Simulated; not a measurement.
# Preparing Ba2ZrO4 (I4/mmm) as a host crystal, part 3 of 3

Before any defect goes in: Ba2ZrO4 (I4/mmm) at rest, and how it screens a charge.

Plane-wave PAW DFT, PBEsol; relaxation of the host's cell and atoms; PAW set soft_1 (the session's first sound run).

So far. Step 3 (Dielectric tensors of the host): The principal values of the electronic dielectric tensor are 4.51, 4.51 and 4.67. The principal values of the static dielectric tensor are 21.31, 57.83 and 57.83.

### 7. Defect free supercell relaxed from displaced atoms

This step: plane-wave PAW DFT, PBEsol; relaxation of the defect-free supercell from random displacements, a test of the host's stability; PAW set soft_1.

pristine.rattled/input.yaml reads:

```yaml
crystal:
  lattice:
    - [0.0, -8.344118767, 0.0]
    - [8.344118767, 0.0, 0.0]
    - [-2.0860296917, 2.0860296917, 6.6623689757]
  atoms:
    - { symbol: Ba, position: [0.3235369822, 0.3235369822, 0.2941479288] }
    - { symbol: Ba, position: [0.1764630178, 0.1764630178, 0.7058520712] }
    - { symbol: Zr, position: [0.0, 0.0, 0.0] }
    - { symbol: O, position: [0.4208543492, 0.4208543492, 0.683417397] }
    - { symbol: O, position: [0.0791456508, 0.0791456508, 0.316582603] }
    - { symbol: O, position: [0.25, 0.0, 0.0] }
    - { symbol: O, position: [0.0, 0.25, 0.0] }
    - { symbol: Ba, position: [0.3235369822, 0.8235369822, 0.2941479288] }
    - { symbol: Ba, position: [0.1764630178, 0.6764630178, 0.7058520712] }
    - { symbol: Zr, position: [0.0, 0.5, 0.0] }
    - { symbol: O, position: [0.4208543492, 0.9208543492, 0.683417397] }
    - { symbol: O, position: [0.0791456508, 0.5791456508, 0.316582603] }
    - { symbol: O, position: [0.25, 0.5, 0.0] }
    - { symbol: O, position: [0.0, 0.75, 0.0] }
    - { symbol: Ba, position: [0.8235369822, 0.3235369822, 0.2941479288] }
    - { symbol: Ba, position: [0.6764630178, 0.1764630178, 0.7058520712] }
    - { symbol: Zr, position: [0.5, 0.0, 0.0] }
    - { symbol: O, position: [0.9208543492, 0.4208543492, 0.683417397] }
    - { symbol: O, position: [0.5791456508, 0.0791456508, 0.316582603] }
    - { symbol: O, position: [0.75, 0.0, 0.0] }
    - { symbol: O, position: [0.5, 0.25, 0.0] }
    - { symbol: Ba, position: [0.8235369822, 0.8235369822, 0.2941479288] }
    - { symbol: Ba, position: [0.6764630178, 0.6764630178, 0.7058520712] }
    - { symbol: Zr, position: [0.5, 0.5, 0.0] }
    - { symbol: O, position: [0.9208543492, 0.9208543492, 0.683417397] }
    - { symbol: O, position: [0.5791456508, 0.5791456508, 0.316582603] }
    - { symbol: O, position: [0.75, 0.5, 0.0] }
    - { symbol: O, position: [0.5, 0.75, 0.0] }
basis:
  ecutwfc: 420
  xc_grid: 2
hamiltonian:
  xc: pbesol
  pseudopotentials: { kind: paw, paw: { folder: soft_1 }, xc_functional: pbe }
kpoints:
  mp_grid: { grid: [2, 2, 2], shift: [0.5, 0.5, 0.5] }
scf:
  occupations: { method: fermi_dirac, width: 0.01 }
  max_iter: 80
output:
  forces: true
relax:
  f_tol: 0.01
  max_steps: 120
  random_displacement: { amplitude: 0.08, seed: 5320 }
checkpoint:
  write: "../pristine.rattled.run"
  compress: false
  write_wavefunctions: false
  write_every: 100000
```

Run with:

```sh
> dft run input.yaml --threads 4 --pin off --max-ram 15073MiB --backend cpu --events-out ev --progress --plain --runs-dir out
```

Numbers of over 12 decimals in the logs are rounded to 6 here.

Log:

```text
[...]
Crystal: 28 atoms, lattice volume = 463.863 Å³
Basis set: ecut = 420 eV, 9053 PW (Γ), exchange–correlation on 120×120×100 points (8 copies of the dense FFT grid, shifted against one another)
Bands: 140, of which v1, the nominal top of the filled ones, is band 112 counted from 1 (111 counted from 0)
Symmetry: 1 space group operations
k-points: 4 of 8 (time reversal used)
[...]
SCF iter   1: F=—  HF=-72441.785529 eV  |F-HF|=—  |Δ(HF+E_count)|=         —  Δρ=7.31e-2  dr2=2.22e1  ethr=3.10e-3  ⟨swp⟩=6.0  Hψ=2374  notcnv=0  defer=66
[...]
SCF iter  10: F=-72437.470229 eV  HF=-72437.470230 eV  |F-HF|=1.51e-6  |Δ(HF+E_count)|=   9.07e-7  Δρ=2.44e-5  dr2=2.31e-6  ethr=1.12e-9  ⟨swp⟩=4.8  Hψ=1793  notcnv=0
SCF 1 converged in 10 iterations: F = -72437.470229 eV  dr2 = 2.31e-6
[...]
relax step   1: F+E_penalty+E_count = -72437.47022862 eV  Δ(F+E_penalty+E_count) = +0.000e0 eV  max|allowed force component| = 2.877e0 eV/Å  Δτ_max = 0.0000 Å  (10 SCF iters, dr2 threshold 2.50e-6 eV, accepted)
[...]
relax step   2: F+E_penalty+E_count = -72437.89351068 eV  Δ(F+E_penalty+E_count) = -4.233e-1 eV  max|allowed force component| = 1.330e0 eV/Å  Δτ_max = 0.1977 Å  (7 SCF iters, dr2 threshold 1.00e-4 eV, accepted)
relax step   3: F+E_penalty+E_count = -72438.39572722 eV  Δ(F+E_penalty+E_count) = -5.022e-1 eV  max|allowed force component| = 4.409e-2 eV/Å  Δτ_max = 0.1360 Å  (7 SCF iters, dr2 threshold 1.00e-4 eV, accepted)
relax step   4: F+E_penalty+E_count = -72438.39572900 eV  Δ(F+E_penalty+E_count) = -1.776e-6 eV  max|allowed force component| = 4.412e-2 eV/Å  Δτ_max = 0.0000 Å  (4 SCF iters, accepted)
relax step   5: F+E_penalty+E_count = -72438.39991462 eV  Δ(F+E_penalty+E_count) = -4.186e-3 eV  max|allowed force component| = 2.867e-3 eV/Å  Δτ_max = 0.0306 Å  (7 SCF iters, dr2 threshold 1.22e-7 eV, accepted)
[...]
SCF iter   2: F=-72438.399915 eV  HF=-72438.399915 eV  |F-HF|=2.95e-8  |Δ(HF+E_count)|=   9.35e-5  Δρ=2.38e-6  dr2=3.00e-8  ethr=2.91e-11  ⟨swp⟩=4.0  Hψ=1920  notcnv=0
SCF 6 converged in 2 iterations: F = -72438.399915 eV  dr2 = 3.00e-8
relax step   6: F+E_penalty+E_count = -72438.39991462 eV  Δ(F+E_penalty+E_count) = -7.567e-9 eV  max|allowed force component| = 2.865e-3 eV/Å  Δτ_max = 0.0000 Å  (2 SCF iters, accepted)
SCF converged after 2 iterations
Free energy (F): -72438.399915 eV
[...]
Internal energy: -72438.399915 eV  (E = F + TS)
E sigma→0 (E₀):  -72438.399915 eV
Fermi energy:    10.914346 eV
[...]
--- Forces (eV/Å), atoms counted from 1 ---
  atom   1  Ba     0.00037801    -0.00089956    -0.00096258
  atom   2  Ba     0.00110079    -0.00048657     0.00074952
  atom   3  Zr    -0.00012700    -0.00116638    -0.00102423
  atom   4  O      0.00177660     0.00286341     0.00075431
  atom   5  O      0.00223581     0.00132352    -0.00039931
  atom   6  O     -0.00025234    -0.00036925    -0.00063813
  atom   7  O      0.00013199    -0.00092977    -0.00167994
  atom   8  Ba     0.00009518     0.00026981    -0.00079427
  atom   9  Ba    -0.00104107    -0.00037625     0.00094143
  atom  10  Zr     0.00087697     0.00058325    -0.00002491
  atom  11  O     -0.00213590    -0.00015494     0.00078568
  atom  12  O     -0.00140518     0.00085220    -0.00077845
  atom  13  O     -0.00051957    -0.00092767     0.00081778
  atom  14  O     -0.00012983    -0.00039129     0.00178071
  atom  15  Ba     0.00088450    -0.00081772    -0.00199244
  atom  16  Ba    -0.00113613    -0.00054501     0.00119018
  atom  17  Zr    -0.00031060    -0.00012416     0.00102334
  atom  18  O      0.00187878     0.00087876     0.00023322
  atom  19  O      0.00132039    -0.00004649     0.00012037
  atom  20  O      0.00044557     0.00024634     0.00129907
  atom  21  O     -0.00062529     0.00045198    -0.00182597
  atom  22  Ba    -0.00012750    -0.00135732    -0.00067385
  atom  23  Ba    -0.00015495    -0.00047521     0.00084918
  atom  24  Zr    -0.00108527    -0.00082591    -0.00045763
  atom  25  O     -0.00118072     0.00256801     0.00014429
  atom  26  O     -0.00058281     0.00097420    -0.00078810
  atom  27  O     -0.00085638     0.00004642    -0.00078102
  atom  28  O      0.00054366    -0.00120094     0.00213664
  max |Σ_I F_I| component: 3.65e-5 eV/Å
--- Relaxed structure (6 steps of the walk, 6 accepted, 0 SCFs on fresh bases) ---
  F+E_penalty+E_count = -72438.39991462 eV   max|allowed force component| = 2.865e-3 eV/Å
  atoms:
    - { symbol: Ba, position: [0.324136, 0.323535, 0.293841] }
    - { symbol: Ba, position: [0.176448, 0.176813, 0.705462] }
    - { symbol: Zr, position: [0.000334, 0.000243, -0.000325] }
    - { symbol: O, position: [0.420644, 0.421861, 0.683054] }
    - { symbol: O, position: [0.080613, 0.078019, 0.316233] }
    - { symbol: O, position: [0.250132, 8.60811760261398e-5, -0.001293] }
    - { symbol: O, position: [0.000615, 0.250618, 0.001212] }
    - { symbol: Ba, position: [0.323594, 0.824083, 0.293845] }
    - { symbol: Ba, position: [0.176999, 0.676564, 0.705484] }
    - { symbol: Zr, position: [0.000362, 0.500239, -0.000317] }
    - { symbol: O, position: [0.422164, 0.920290, 0.683065] }
    - { symbol: O, position: [0.078776, 0.580664, 0.316276] }
    - { symbol: O, position: [0.250618, 0.500445, 0.000598] }
    - { symbol: O, position: [-1.83759973401368e-5, 0.749849, -0.001870] }
    - { symbol: Ba, position: [0.823559, 0.324011, 0.293864] }
    - { symbol: Ba, position: [0.676998, 0.176539, 0.705458] }
    - { symbol: Zr, position: [0.500331, 0.000255, -0.000377] }
    - { symbol: O, position: [0.922222, 0.419714, 0.683075] }
    - { symbol: O, position: [0.578703, 0.080211, 0.316206] }
    - { symbol: O, position: [0.750599, 0.000404, 0.000571] }
    - { symbol: O, position: [0.500199, 0.250061, -0.001124] }
    - { symbol: Ba, position: [0.824113, 0.823598, 0.293853] }
    - { symbol: Ba, position: [0.676471, 0.676912, 0.705496] }
    - { symbol: Zr, position: [0.500345, 0.500260, -0.000341] }
    - { symbol: O, position: [0.920609, 0.922341, 0.683092] }
    - { symbol: O, position: [0.580640, 0.578536, 0.316267] }
    - { symbol: O, position: [0.750157, 0.500120, -0.001260] }
    - { symbol: O, position: [0.500416, 0.750438, 0.000409] }
```

Run time: 22 s. Hardware: 4 threads of AMD EPYC 9R14 (Zen 4), shared host; peak memory 1.5 GiB; 81 s of CPU time.

The steps of the relaxation:

| step | energy less that of the first step (eV) | largest force component (eV/Å) |
| --- | --- | --- |
| 1 | 0.0000 | 2.8774 |
| 2 | -0.4233 | 1.3298 |
| 3 | -0.9255 | 0.0441 |
| 4 | -0.9255 | 0.0441 |
| 5 | -0.9297 | 0.0029 |
| 6 | -0.9297 | 0.0029 |

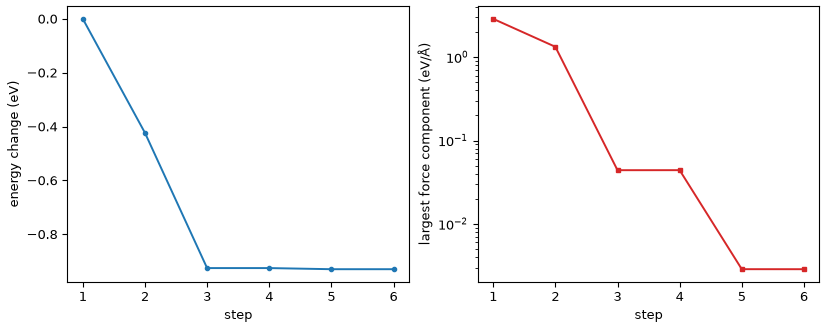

Energy and largest force along the relaxation.

The atoms that moved most (Å, from the sites as typed, ahead of the random displacement, the mean shift of all atoms taken out):

| atom | dx | dy | dz | length |
| --- | --- | --- | --- | --- |
| O5 | -0.011 | -0.009 | 0.000 | 0.015 |
| O18 | -0.012 | -0.008 | 0.000 | 0.014 |
| O12 | 0.011 | 0.006 | 0.000 | 0.012 |
| O26 | -0.007 | -0.009 | 0.000 | 0.012 |
| O25 | 0.010 | 0.005 | 0.000 | 0.012 |
| O7 | 0.000 | 0.001 | 0.010 | 0.010 |
| O11 | -0.007 | -0.008 | 0.000 | 0.010 |
| O14 | 0.000 | 0.000 | -0.010 | 0.010 |

Final coordinates:

```xyz
28
Lattice="0.0000 -8.3441 0.0000 8.3441 0.0000 0.0000 -2.0860 2.0860 6.6624" Properties=species:S:1:pos:R:3 pbc="T T T"
Ba    2.0867   -2.0917    1.9577
Ba    0.0037   -0.0007    4.7000
Zr    0.0027   -0.0035   -0.0022
O     2.0952   -2.0850    4.5508
O    -0.0087   -0.0130    2.1069
O     0.0034   -2.0898   -0.0086
O     2.0887   -0.0026    0.0081
Ba    6.2633   -2.0871    1.9577
Ba    4.1737   -0.0052    4.7002
Zr    4.1747   -0.0037   -0.0021
O     6.2541   -2.0977    4.5508
O     4.1854    0.0024    2.1071
O     4.1745   -2.0899    0.0040
O     6.2607   -0.0037   -0.0125
Ba    2.0906   -6.2589    1.9578
Ba    0.0015   -4.1773    4.7000
Zr    0.0029   -4.1756   -0.0025
O     2.0772   -6.2702    4.5509
O     0.0097   -4.1692    2.1067
O     0.0022   -6.2619    0.0038
O     2.0889   -4.1761   -0.0075
Ba    6.2592   -6.2635    1.9578
Ba    4.1765   -4.1729    4.7003
Zr    4.1749   -4.1757   -0.0023
O     6.2712   -6.2567    4.5510
O     4.1676   -4.1852    2.1071
O     4.1757   -6.2620   -0.0084
O     6.2609   -4.1747    0.0027
```

The relaxation ends 33 meV an atom lower than the displaced start, with a largest force component of 0.0029 eV/Å.

### 8. Results

```json
{
 "primitive cell vectors, lengths": "7.286, 7.286, 7.286 Å",
 "electronic dielectric constant": "principal values (4.51, 4.51, 4.67)",
 "static dielectric constant": "principal values (21.31, 57.83, 57.83)",
 "gap on the k-mesh of the response run (PBEsol)": "3.00 eV",
 "supercell relaxed in its symmetry less the displaced and relaxed one": "0.000 eV",
 "energy an atom at the zone centre alone less that on the dense mesh": "0.070 eV"
}
```

**Reading.** Step 7: The energy fell by 0.930 eV from the randomly displaced start; against the sites as typed, O5 ends farthest off, by 0.01 Å, once the mean shift is taken out. The displaced cell ends within 0.01 eV of the symmetric one relaxed in its symmetry, so no lower structure shows in this supercell. The k-mesh can miss the band edges, so this gap is an upper bound at this level. All at zero temperature.

[Logs are printed without paths, hosts, clocks, repeated set-up lines and the standing remarks that a program may print on its own settings, such as how far it seeks lower states.]

[Hosts, paths, dates, database ids (printed as entryN), source tags and the programs' standing remarks are cut or masked in the printed files.]

[Runs of the host that timed out are not shown.]

[For some hosts the program warned that the k-mesh of the response run may be too coarse for force constants and the static dielectric constant; such warnings are not always shown.]
